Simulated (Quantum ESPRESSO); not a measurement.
# Bands of Al₂Cu along high-symmetry lines

Khatyrkite (Al₂Cu), tetragonal, space group I4/mcm (No. 140); a = 6.067 Å and c = 4.877 Å. The bands below were calculated in Quantum ESPRESSO with the LDA functional (a plane-wave cutoff of 544 eV and 10 × 10 × 10 k-points). Dots are the computed points. Zero is the Fermi level.

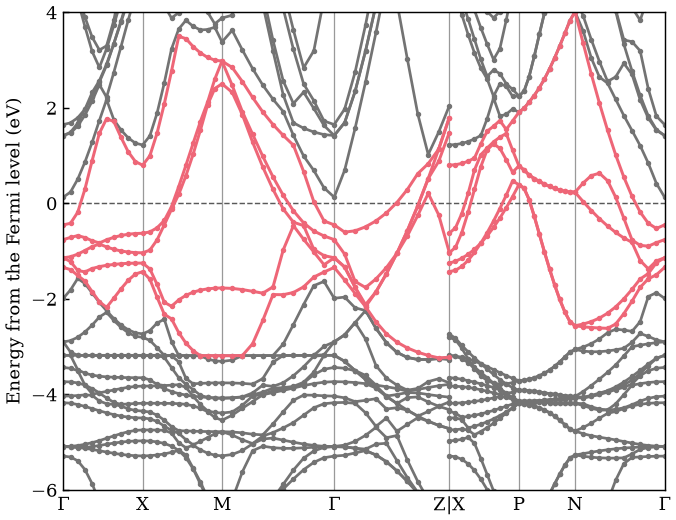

Five bands cross the Fermi level on these lines, so there is no gap. The lowest of them runs from −3.24 eV between Z and Γ (about 9 % of the way from Z) to 0.39 eV at P. Another, higher up, runs from −2.56 eV at N to 0.47 eV between P and X (about 9 % of the way from P).

Measured cost of this study's runs, whether or not they are used above (Quantum ESPRESSO's pw.x, LDA, Al2Cu, 6 atoms, cutoff 544.2 eV), all on 4 MPI ranks of Intel Xeon Platinum 8488C (Sapphire Rapids), shared host:

| run | k-mesh | wall time |
| --- | --- | --- |
| SCF | 10×10×10 | 54 s |
| bands at fixed density | – | 30 s |

Each time is that of one step. Some steps read the files of earlier runs, which need not all be listed here.

[This study's Quantum ESPRESSO runs used version 7.5.]
